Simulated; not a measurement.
# P: a relaxation, part 2 of 2

Aim: relax the cell and atoms of P.

DFT PBEsol+D3(BJ), scalar-relativistic, plane waves, PAW. The steps go on from the part before.

## (4) Second relaxation, mesh chosen anew

The input, input.yaml:

```yaml
crystal:
  lattice:
    - [1.6984468823, 0.9805987647, 2.7732618013]
    - [-1.6984468823, 0.9805987647, 2.7732618013]
    - [0.0, -1.9611975294, 2.7732618013]
  atoms:
    - { symbol: P, position: [0.2410680244, 0.2410680244, 0.2410680244] }
    - { symbol: P, position: [0.7589319756, 0.7589319756, 0.7589319756] }
basis:
  ecutwfc: 420
kpoints:
  mp_grid: { grid: [16, 16, 16] }
hamiltonian:
  xc: pbesol
  dispersion: d3bj
scf:
  occupations: { method: gaussian, width: 0.1 }
output:
  forces: true
  stress: true
  eigenvalues: true
  write_density: true
  write_potential: true
  elf: true
  volumetric_format: npy
relax:
  adjacent_minimum: "off"
  f_tol: 0.005
  max_steps: 80
  cell: { stress_tol: 0.05 }
```

Run with:

```
dft run input.yaml --threads 1 --pin off --max-ram 2560MiB --backend cpu --events-out ev --progress --plain --runs-dir out
```

Output:

```text
Warning: RAYON_NUM_THREADS=1 ignored (pool sized by the plan → 1); use --threads N
Engine: dft, x86_64-unknown-linux-gnu
Pseudopotentials: kind: paw
Pseudopotential: P, paw, valence charge 5, recommended cutoff 420 eV (normal), P.paw
Functional definition: PBEsol
  exchange = pbesol_x
  correlation = pbesol_c
Crystal: 2 atoms, lattice volume = 27.713 Å³
Basis set: ecut = 420 eV, 537 PW (Γ), exchange–correlation on 48×48×48 points (8 copies of the dense FFT grid, shifted against one another)
Bands: 9, of which v1, the nominal top of the filled ones, is band 5 counted from 1 (4 counted from 0)
Symmetry: 12 space group operations
Space group: R-3m (ITA 166), of the structure as read, at distance tolerance 3.0e-5 Å
k-points: 417 of 4096
Non-local potential: P, projectors of the file, l = 0: 2, l = 1: 2, l = 2: 2
PAW form: soft (Blöchl's): semilocal exchange-correlation on the pseudo side does not see the compensation charge
PAW frozen core: P, regenerated for the run's functional, and the local potential with it (the file was generated under x = pbe(κ = 0.804, μ = 0.2195149727645171), c = pbe(β = 0.06672455060314922))
PAW one-centre angular grid: P, 110 points (default); XC on 64 Gauss nodes
Initial density: superposition of atomic densities (neutral atoms: chi_scale 0, normalization atom), corrected by the library's trained network
Initial wavefunctions: pseudopotential atomic-orbital guess
Functional: x = pbesol(κ = 0.804, μ = 0.12345679012345678), c = pbesol(β = 0.046)
SCF iter   1: F=—  HF=-1480.939261 eV  |F-HF|=—  |Δ(HF+E_count)|=         —  Δρ=1.95e-3  dr2=5.04e-4  ethr=1.77e-3  ⟨swp⟩=6.0  Hψ=30552  notcnv=0
preconditioner: auto → none  [metal: Δε(μ)=0.024 eV  Ē_g=11.692 eV  σ=0.100 eV  W_gap=0.14  n_scr=8 (ndim 8)  ℏωp=22.3 eV  f_vac=0.000  D(μ)=0.51/eV (n_scr^D=0)  sad-step TF]
SCF iter   2: F=—  HF=-1480.939075 eV  |F-HF|=—  |Δ(HF+E_count)|=   1.86e-4  Δρ=1.12e-3  dr2=1.45e-4  ethr=5.04e-6  ⟨swp⟩=2.2  Hψ=8703  notcnv=0
SCF iter   3: F=—  HF=-1480.939123 eV  |F-HF|=—  |Δ(HF+E_count)|=   4.85e-5  Δρ=1.88e-4  dr2=1.30e-5  ethr=1.45e-6  ⟨swp⟩=1.4  Hψ=4174  notcnv=0
SCF iter   4: F=—  HF=-1480.939118 eV  |F-HF|=—  |Δ(HF+E_count)|=   4.87e-6  Δρ=5.52e-5  dr2=9.50e-7  ethr=1.30e-7  ⟨swp⟩=2.1  Hψ=5377  notcnv=0
iter 5 did not close the SCF: its close was put off for the readings that it lacked (scf_convergence_deferred on its scf_iter line)
SCF iter   5: F=-1480.939118 eV  HF=-1480.939118 eV  |F-HF|=4.21e-8  |Δ(HF+E_count)|=   4.87e-7  Δρ=1.38e-5  dr2=6.29e-8  ethr=9.50e-9  ⟨swp⟩=2.1  Hψ=5416  notcnv=0
SCF iter   6: F=-1480.939118 eV  HF=-1480.939118 eV  |F-HF|=2.64e-9  |Δ(HF+E_count)|=   2.13e-8  Δρ=3.69e-6  dr2=3.91e-9  ethr=6.29e-10  ⟨swp⟩=6.7  Hψ=25718  notcnv=0
SCF 1 converged in 6 iterations: F = -1480.939118 eV  dr2 = 3.91e-9
relax step   1: F+E_penalty+E_count = -1480.93911770 eV  Δ(F+E_penalty+E_count) = +0.000e0 eV  max|allowed force component| = 1.470e-2 eV/Å  Δτ_max = 0.0000 Å  P = +0.037 GPa  Ω = 27.713 Å³  (6 SCF iters, dr2 threshold 1.00e-7 eV, accepted)
Crystal: 2 atoms, lattice volume = 27.717 Å³
Initial density: handed on by an earlier stage of this run
Initial wavefunctions: those handed on with the density
iter 1 solved again at ethr=3.94e-8 eV; its pass at ethr=3.10e-3 eV (dr2=3.94e-6 eV) is discarded
SCF iter   1: F=—  HF=-1480.939188 eV  |F-HF|=—  |Δ(HF+E_count)|=         —  Δρ=1.56e-4  dr2=3.39e-6  ethr=3.94e-8  ⟨swp⟩=3.1  Hψ=33562  notcnv=0
preconditioner: auto → none  [metal: Δε(μ)=0.045 eV  Ē_g=11.690 eV  σ=0.100 eV  W_gap=0.25  n_scr=8 (ndim 8)  ℏωp=22.3 eV  f_vac=0.000  D(μ)=0.50/eV (n_scr^D=0)]
SCF iter   2: F=—  HF=-1480.939188 eV  |F-HF|=—  |Δ(HF+E_count)|=   7.68e-8  Δρ=7.66e-5  dr2=6.22e-7  ethr=3.39e-8  ⟨swp⟩=1.3  Hψ=4167  notcnv=0
iter 3 did not close the SCF: its close was put off for the readings that it lacked (scf_convergence_deferred on its scf_iter line)
SCF iter   3: F=-1480.939188 eV  HF=-1480.939188 eV  |F-HF|=1.98e-11  |Δ(HF+E_count)|=   1.96e-7  Δρ=1.28e-5  dr2=2.36e-8  ethr=6.22e-9  ⟨swp⟩=1.0  Hψ=3753  notcnv=0
iter 4 did not close the SCF: its close was put off for the readings that it lacked (scf_convergence_deferred on its scf_iter line)
SCF iter   4: F=-1480.939188 eV  HF=-1480.939188 eV  |F-HF|=1.86e-11  |Δ(HF+E_count)|=   2.14e-9  Δρ=4.09e-7  dr2=3.60e-11  ethr=2.36e-10  ⟨swp⟩=2.3  Hψ=5566  notcnv=0
iter 5 did not close the SCF: its close was put off for the readings that it lacked (scf_convergence_deferred on its scf_iter line)
SCF iter   5: F=-1480.939188 eV  HF=-1480.939188 eV  |F-HF|=9.09e-13  |Δ(HF+E_count)|=  1.18e-11  Δρ=6.61e-8  dr2=4.64e-13  ethr=1.00e-12  ⟨swp⟩=1.9  Hψ=5047  notcnv=0
SCF iter   6: F=-1480.939188 eV  HF=-1480.939188 eV  |F-HF|=2.27e-13  |Δ(HF+E_count)|=  4.55e-13  Δρ=5.95e-9  dr2=7.18e-15  ethr=1.00e-12  ⟨swp⟩=4.0  Hψ=18057  notcnv=0
SCF 2 converged in 6 iterations: F = -1480.939188 eV  dr2 = 7.18e-15
relax step   2: F+E_penalty+E_count = -1480.93918844 eV  Δ(F+E_penalty+E_count) = -7.074e-5 eV  max|allowed force component| = 5.822e-3 eV/Å  Δτ_max = 0.0005 Å  P = +0.035 GPa  Ω = 27.717 Å³  energy of the carried Pulay correction = -1.076e-6 eV  (6 SCF iters, dr2 threshold 2.00e-7 eV, accepted)
Crystal: 2 atoms, lattice volume = 27.720 Å³
iter 1 solved again at ethr=4.04e-9 eV; its pass at ethr=3.10e-3 eV (dr2=4.04e-7 eV) is discarded
SCF iter   1: F=—  HF=-1480.939204 eV  |F-HF|=—  |Δ(HF+E_count)|=         —  Δρ=4.82e-5  dr2=3.77e-7  ethr=4.04e-9  ⟨swp⟩=3.0  Hψ=33398  notcnv=0
preconditioner: auto → none  [metal: Δε(μ)=0.035 eV  Ē_g=11.689 eV  σ=0.100 eV  W_gap=0.19  n_scr=8 (ndim 8)  ℏωp=22.3 eV  f_vac=0.000  D(μ)=0.51/eV (n_scr^D=0)]
SCF iter   2: F=—  HF=-1480.939203 eV  |F-HF|=—  |Δ(HF+E_count)|=   2.53e-7  Δρ=2.28e-5  dr2=6.18e-8  ethr=3.77e-9  ⟨swp⟩=1.7  Hψ=4651  notcnv=0
iter 3 did not close the SCF: its close was put off for the readings that it lacked (scf_convergence_deferred on its scf_iter line)
SCF iter   3: F=-1480.939203 eV  HF=-1480.939203 eV  |F-HF|=2.12e-10  |Δ(HF+E_count)|=   9.42e-9  Δρ=3.95e-6  dr2=2.04e-9  ethr=6.18e-10  ⟨swp⟩=1.0  Hψ=3753  notcnv=0
iter 4 did not close the SCF: its close was put off for the readings that it lacked (scf_convergence_deferred on its scf_iter line)
SCF iter   4: F=-1480.939203 eV  HF=-1480.939203 eV  |F-HF|=6.82e-13  |Δ(HF+E_count)|=  3.44e-10  Δρ=2.98e-7  dr2=1.19e-11  ethr=2.04e-11  ⟨swp⟩=2.1  Hψ=5539  notcnv=0
iter 5 did not close the SCF: its close was put off for the readings that it lacked (scf_convergence_deferred on its scf_iter line)
SCF iter   5: F=-1480.939203 eV  HF=-1480.939203 eV  |F-HF|=4.55e-13  |Δ(HF+E_count)|=  1.82e-12  Δρ=3.83e-8  dr2=1.91e-13  ethr=1.00e-12  ⟨swp⟩=1.0  Hψ=3770  notcnv=0
iter 6 did not close the SCF: its close was put off for the readings that it lacked (scf_convergence_deferred on its scf_iter line)
SCF iter   6: F=-1480.939203 eV  HF=-1480.939203 eV  |F-HF|=4.55e-13  |Δ(HF+E_count)|=  4.55e-13  Δρ=1.60e-9  dr2=7.53e-16  ethr=1.00e-12  ⟨swp⟩=1.0  Hψ=3753  notcnv=0
SCF iter   7: F=-1480.939203 eV  HF=-1480.939203 eV  |F-HF|=0.00e0  |Δ(HF+E_count)|=  4.55e-13  Δρ=4.24e-10  dr2=6.16e-17  ethr=1.00e-12  ⟨swp⟩=2.8  Hψ=13157  notcnv=0
SCF 3 converged in 7 iterations: F = -1480.939203 eV  dr2 = 6.16e-17
relax step   3: F+E_penalty+E_count = -1480.93920340 eV  Δ(F+E_penalty+E_count) = -1.496e-5 eV  max|allowed force component| = 6.221e-3 eV/Å  Δτ_max = 0.0000 Å  P = +0.008 GPa  Ω = 27.720 Å³  energy of the carried Pulay correction = -1.803e-6 eV  (7 SCF iters, accepted)
Crystal: 2 atoms, lattice volume = 27.693 Å³
iter 1 solved again at ethr=6.03e-7 eV; its pass at ethr=3.10e-3 eV (dr2=6.03e-5 eV) is discarded
SCF iter   1: F=—  HF=-1480.939161 eV  |F-HF|=—  |Δ(HF+E_count)|=         —  Δρ=6.86e-4  dr2=6.34e-5  ethr=6.03e-7  ⟨swp⟩=3.0  Hψ=33414  notcnv=0
preconditioner: auto → none  [metal: Δε(μ)=0.025 eV  Ē_g=11.694 eV  σ=0.100 eV  W_gap=0.14  n_scr=8 (ndim 8)  ℏωp=22.3 eV  f_vac=0.000  D(μ)=0.53/eV (n_scr^D=0)]
SCF iter   2: F=—  HF=-1480.939151 eV  |F-HF|=—  |Δ(HF+E_count)|=   1.02e-5  Δρ=3.21e-4  dr2=1.34e-5  ethr=6.03e-7  ⟨swp⟩=1.0  Hψ=3753  notcnv=0
SCF iter   3: F=—  HF=-1480.939149 eV  |F-HF|=—  |Δ(HF+E_count)|=   1.87e-6  Δρ=1.07e-5  dr2=3.20e-8  ethr=1.34e-7  ⟨swp⟩=1.0  Hψ=3754  notcnv=0
SCF iter   4: F=—  HF=-1480.939148 eV  |F-HF|=—  |Δ(HF+E_count)|=   6.52e-7  Δρ=1.97e-6  dr2=7.03e-10  ethr=3.20e-10  ⟨swp⟩=2.0  Hψ=5821  notcnv=0
iter 5 did not close the SCF: its close was put off for the readings that it lacked (scf_convergence_deferred on its scf_iter line)
SCF iter   5: F=-1480.939148 eV  HF=-1480.939148 eV  |F-HF|=2.27e-11  |Δ(HF+E_count)|=  9.64e-11  Δρ=6.72e-7  dr2=3.25e-11  ethr=7.03e-12  ⟨swp⟩=2.6  Hψ=5740  notcnv=0
SCF iter   6: F=-1480.939148 eV  HF=-1480.939148 eV  |F-HF|=4.55e-13  |Δ(HF+E_count)|=  2.48e-11  Δρ=5.34e-8  dr2=7.85e-13  ethr=1.00e-12  ⟨swp⟩=5.1  Hψ=20911  notcnv=0
SCF 4 converged in 6 iterations: F = -1480.939148 eV  dr2 = 7.85e-13
relax step   4: F+E_penalty+E_count = -1480.93914819 eV  Δ(F+E_penalty+E_count) = +5.521e-5 eV  max|allowed force component| = 2.055e-2 eV/Å  Δτ_max = 0.0046 Å  P = -0.084 GPa  Ω = 27.693 Å³  energy of the carried Pulay correction = +5.279e-6 eV  (6 SCF iters, rejected (line search))
Crystal: 2 atoms, lattice volume = 27.699 Å³
iter 1 solved again at ethr=3.20e-7 eV; its pass at ethr=3.10e-3 eV (dr2=3.20e-5 eV) is discarded
SCF iter   1: F=—  HF=-1480.939221 eV  |F-HF|=—  |Δ(HF+E_count)|=         —  Δρ=4.96e-4  dr2=3.37e-5  ethr=3.20e-7  ⟨swp⟩=3.0  Hψ=33381  notcnv=0
preconditioner: auto → none  [metal: Δε(μ)=0.035 eV  Ē_g=11.694 eV  σ=0.100 eV  W_gap=0.19  n_scr=8 (ndim 8)  ℏωp=22.3 eV  f_vac=0.000  D(μ)=0.51/eV (n_scr^D=0)]
SCF iter   2: F=—  HF=-1480.939215 eV  |F-HF|=—  |Δ(HF+E_count)|=   5.75e-6  Δρ=2.31e-4  dr2=7.02e-6  ethr=3.20e-7  ⟨swp⟩=1.0  Hψ=3753  notcnv=0
SCF iter   3: F=—  HF=-1480.939215 eV  |F-HF|=—  |Δ(HF+E_count)|=   8.83e-7  Δρ=8.65e-6  dr2=2.08e-8  ethr=7.02e-8  ⟨swp⟩=1.0  Hψ=3753  notcnv=0
SCF iter   4: F=—  HF=-1480.939214 eV  |F-HF|=—  |Δ(HF+E_count)|=   4.26e-7  Δρ=1.46e-6  dr2=3.93e-10  ethr=2.08e-10  ⟨swp⟩=2.0  Hψ=5810  notcnv=0
iter 5 did not close the SCF: its close was put off for the readings that it lacked (scf_convergence_deferred on its scf_iter line)
SCF iter   5: F=-1480.939214 eV  HF=-1480.939214 eV  |F-HF|=1.48e-11  |Δ(HF+E_count)|=  4.66e-11  Δρ=5.04e-7  dr2=1.80e-11  ethr=3.93e-12  ⟨swp⟩=2.6  Hψ=5754  notcnv=0
SCF iter   6: F=-1480.939214 eV  HF=-1480.939214 eV  |F-HF|=4.55e-13  |Δ(HF+E_count)|=  1.50e-11  Δρ=4.19e-8  dr2=5.21e-13  ethr=1.00e-12  ⟨swp⟩=4.9  Hψ=20315  notcnv=0
SCF 5 converged in 6 iterations: F = -1480.939214 eV  dr2 = 5.21e-13
relax step   5: F+E_penalty+E_count = -1480.93921415 eV  Δ(F+E_penalty+E_count) = -1.075e-5 eV  max|allowed force component| = 2.415e-4 eV/Å  Δτ_max = 0.0013 Å  P = +0.042 GPa  Ω = 27.699 Å³  energy of the carried Pulay correction = +3.789e-6 eV  (6 SCF iters, accepted)
Initial wavefunctions: pseudopotential atomic-orbital guess (no wavefunctions were taken with the density)
iter 1 solved again at ethr=6.08e-8 eV; its pass at ethr=3.10e-3 eV (dr2=6.08e-6 eV) is discarded
SCF iter   1: F=—  HF=-1480.939209 eV  |F-HF|=—  |Δ(HF+E_count)|=         —  Δρ=2.34e-6  dr2=1.46e-10  ethr=6.08e-8  ⟨swp⟩=3.1  Hψ=42213  notcnv=0
eigensolver tolerance schedule: the retry pair's looser diagonalisation over-reported the residual by 41552.31 of it (diagonalisation noise at 4.41 of the residual, at the tolerance the schedule requests for it); recorded, not acted on — ethr = c·dr2/N_el stays at c = 1.0e-1
preconditioner: auto → none  [metal: Δε(μ)=0.034 eV  Ē_g=11.694 eV  σ=0.100 eV  W_gap=0.19  n_scr=8 (ndim 8)  ℏωp=22.3 eV  f_vac=0.000  D(μ)=0.51/eV (n_scr^D=0)]
SCF iter   2: F=—  HF=-1480.939209 eV  |F-HF|=—  |Δ(HF+E_count)|=   1.05e-7  Δρ=1.17e-6  dr2=3.62e-11  ethr=1.46e-12  ⟨swp⟩=3.0  Hψ=7231  notcnv=0
iter 3 did not close the SCF: its close was put off for the readings that it lacked (scf_convergence_deferred on its scf_iter line)
SCF iter   3: F=-1480.939209 eV  HF=-1480.939209 eV  |F-HF|=2.27e-12  |Δ(HF+E_count)|=  1.70e-10  Δρ=1.56e-7  dr2=1.79e-12  ethr=1.00e-12  ⟨swp⟩=1.0  Hψ=3755  notcnv=0
iter 4 did not close the SCF: its close was put off for the readings that it lacked (scf_convergence_deferred on its scf_iter line)
SCF iter   4: F=-1480.939209 eV  HF=-1480.939209 eV  |F-HF|=9.09e-13  |Δ(HF+E_count)|=  1.59e-12  Δρ=2.92e-8  dr2=2.20e-13  ethr=1.00e-12  ⟨swp⟩=1.0  Hψ=3755  notcnv=0
iter 5 did not close the SCF: its close was put off for the readings that it lacked (scf_convergence_deferred on its scf_iter line)
SCF iter   5: F=-1480.939209 eV  HF=-1480.939209 eV  |F-HF|=4.55e-13  |Δ(HF+E_count)|=  6.82e-13  Δρ=8.93e-9  dr2=2.08e-14  ethr=1.00e-12  ⟨swp⟩=1.0  Hψ=3757  notcnv=0
iter 6 did not close the SCF: its close was put off for the readings that it lacked (scf_convergence_deferred on its scf_iter line)
SCF iter   6: F=-1480.939209 eV  HF=-1480.939209 eV  |F-HF|=0.00e0  |Δ(HF+E_count)|=    0.00e0  Δρ=8.87e-10  dr2=1.81e-16  ethr=1.00e-12  ⟨swp⟩=1.0  Hψ=3755  notcnv=0
SCF iter   7: F=-1480.939209 eV  HF=-1480.939209 eV  |F-HF|=0.00e0  |Δ(HF+E_count)|=    0.00e0  Δρ=5.10e-10  dr2=6.60e-17  ethr=1.00e-12  ⟨swp⟩=2.9  Hψ=15232  notcnv=0
SCF 6 converged in 7 iterations: F = -1480.939209 eV  dr2 = 6.60e-17
relax step   6: F+E_penalty+E_count = -1480.93920901 eV  Δ(F+E_penalty+E_count) = +5.136e-6 eV  max|allowed force component| = 2.451e-4 eV/Å  Δτ_max = 0.0000 Å  P = +0.041 GPa  Ω = 27.699 Å³  stress off target by 4.83e-2 GPa  SCF on the basis re-selected at this cell (its energy is not comparable with the rows above)  (7 SCF iters)
basis re-selected at this cell: Δ(F+E_penalty+E_count) = +5.136e-6 eV, ΔP = -0.000 GPa vs the last step (what re-selecting the basis moved, of the pressure what is left beyond the Pulay correction that the steps carried, after the strain that the cell walked since its last selection, with what the two solves' SCF thresholds leave and, on support functions, any second-order correction that the steps lacked; it is no measure of the basis error at this ecutwfc). This SCF's stress stands 4.83e-2 GPa from its target on what of the cell is left free (relax.cell.stress_tol is 5.00e-2 GPa) and its largest allowed force component is 2.45e-4 eV/Å (relax.f_tol is 5.00e-3 eV/Å): within both
SCF converged after 7 iterations
Free energy (F): -1480.939209 eV
Harris-Foulkes:  -1480.939209 eV  (|F-HF|=0.00e0)
Internal energy: -1480.936653 eV  (E = F + TS)
E sigma→0 (E₀):  -1480.937931 eV
Entropy (-TS):   -0.002556 eV (-1.278 meV/atom)
Fermi energy:    11.953927 eV
--- Per-component energies (eV) ---
  E_band       = 47.902676
  E_kinetic    = 145.901193
  E_local      = -46.488710  (includes V_loc(G=0)·N_el)
  E_nonlocal   = 67.198097
  E_hartree    = 10.752156
  E_xc         = -124.742815
  E_vxc        = -125.053199  (∫ρ·V_xc dr)
  E_paw        = -1108.076794  (= ΣΔE_a)
  E_vpaw       = -15.159023  (= ΣTr[D̂ρ^β])
  E_aug_tail   = 0.000006  (compensation charges beyond the density's cutoff)
  E_ewald      = -424.753325
  E_disp       = -0.818653  (pairwise vdW)
  E_core_change = 0.092192  (= ΣΔE_core)
  E_smearing   = -0.002556  (= −TS)
  E_closure    = 0.000000  (closes the sum)
  Σ components = -1480.939209   (vs F -1480.939209, Δ=0.00e0)
--- Forces (eV/Å), atoms counted from 1 ---
  atom   1  P      0.00000000     0.00000000     0.00024509
  atom   2  P     -0.00000000    -0.00000000    -0.00024509
  max |Σ_I F_I| component: 1.39e-17 eV/Å
--- Stress (GPa, compression-positive) ---
        0.037855      -0.000000      -0.000000
       -0.000000       0.037855       0.000000
       -0.000000       0.000000       0.048286
  P = ⅓ Tr σ = 0.0413 GPa (0.413 kbar)
--- Band table (eV; the first three rows and the last of 417) ---
  k-point 0: bands = ["-5.3007", "9.4584", "9.4584", "9.6053", "10.7254", "15.4345", "15.8870", "15.8870", "17.3205"]
  k-point 1: bands = ["-5.2311", "8.5853", "9.4362", "9.5691", "11.3763", "15.4225", "15.8672", "15.9600", "16.6669"]
  k-point 2: bands = ["-5.0225", "7.1743", "9.3823", "9.5186", "12.0606", "14.9903", "15.1130", "16.0552", "16.6233"]
  k-point 416: bands = ["-1.5252", "-0.2720", "9.8135", "9.8135", "10.8111", "10.8111", "12.9162", "13.8351", "23.3498"]
--- Relaxed structure (5 steps of the walk, 4 accepted, 1 SCFs on fresh bases) ---
  F+E_penalty+E_count = -1480.93920901 eV   max|allowed force component| = 2.451e-4 eV/Å   (the final SCF, on the basis selected at the relaxed cell)
  cell:  # Å, volume = 27.6985 Å³
    - [1.6966986840692218, 0.9795894419810488, 2.777515291754792]
    - [-1.6966986840692218, 0.9795894419810488, 2.777515291754792]
    - [-3.0084700793284347e-34, -1.9591788839620978, 2.777515291754792]
  atoms:
    - { symbol: P, position: [0.24129436798194367, 0.24129436798194367, 0.24129436798194367] }
    - { symbol: P, position: [0.7587056320180564, 0.7587056320180564, 0.7587056320180564] }
```

Run time: 18 s. Hardware: 1 thread of AMD EPYC 9R45 (Zen 5), shared host; peak memory 0.48 GiB.

Step by step:

```
step  E - E(step 1) (eV/cell)  largest force component (eV/Å)  pressure (GPa)  volume (Å³)
   1                   0.0000                          0.0147            0.04        27.71
   2                  -0.0001                          0.0058            0.04        27.72
   3                  -0.0001                          0.0062            0.01        27.72
   4                   0.0000                          0.0206           -0.08        27.69
   5                  -0.0001                          0.0002            0.04        27.70
   6                  -0.0001                          0.0002            0.04        27.70
```

Step 1 is the start. Step 6 repeats the geometry before it on a plane-wave basis chosen anew for that cell, so its energy need not be comparable with the rows above. Step 4 was tried and not accepted.

Lengths and angles in the start's conventional setting:

|  | before | after | change |
| --- | --- | --- | --- |
| a (Å) | 3.397 | 3.393 | -0.1 % |
| b (Å) | 3.397 | 3.393 | -0.1 % |
| c (Å) | 8.320 | 8.333 | +0.2 % |
| volume (Å³/atom) | 13.86 | 13.85 | -0.1 % |
| shortest distance (Å) | 2.319 | 2.321 | +0.1 % |
| space group (0.01 Å) | R-3m | R-3m | same |

Forces and stress were held to the start's 12 operations: a distortion of lower symmetry was not tested.

The maps below are laid out on this run's own conventional cell (a, b, c = 3.393, 3.393, 8.333 Å).

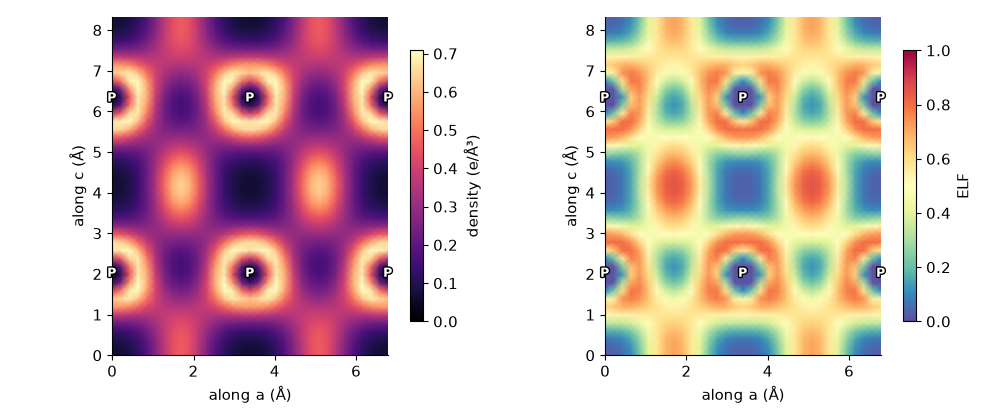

Density (left) and ELF (right) in a lattice plane of the grid's cell (edges 3.39 and 8.33 Å, at 0.000 of the third edge), which holds P. Only atoms in the plane are labelled. Both are smooth fields of the valence electrons: close to the nuclei they are not physical.

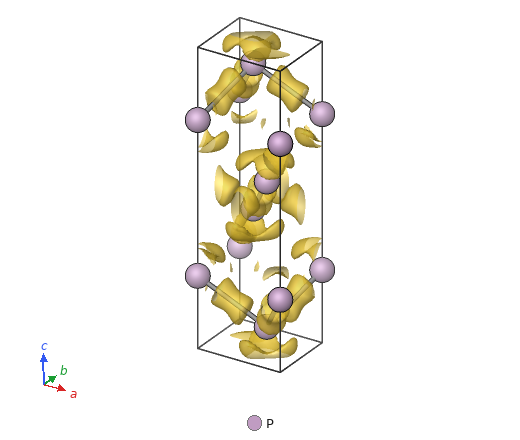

Surface of ELF = 0.78, drawn in one cell.

Maxima of ELF outside the ion cores: 0.87 on the P–P line, 0.8 Å from P; 0.84 in the shell around P, 0.8 Å from P.

## (5) Summary of results

This closing draws on all 2 parts. Changes of volume or cell count from the first structure of part 1.

| quantity | value |
| --- | --- |
| relaxed cell (conventional) | a = 3.393 Å, b = 3.393 Å, c = 8.333 Å, α = 90.00°, β = 90.00°, γ = 120.00° |
| space group (0.01 Å) | R-3m (No. 166) |
| volume | 13.85 Å³/atom |
| gap on the mesh | none (metal) |

The relaxed volume is 14.2 % smaller than at the start.
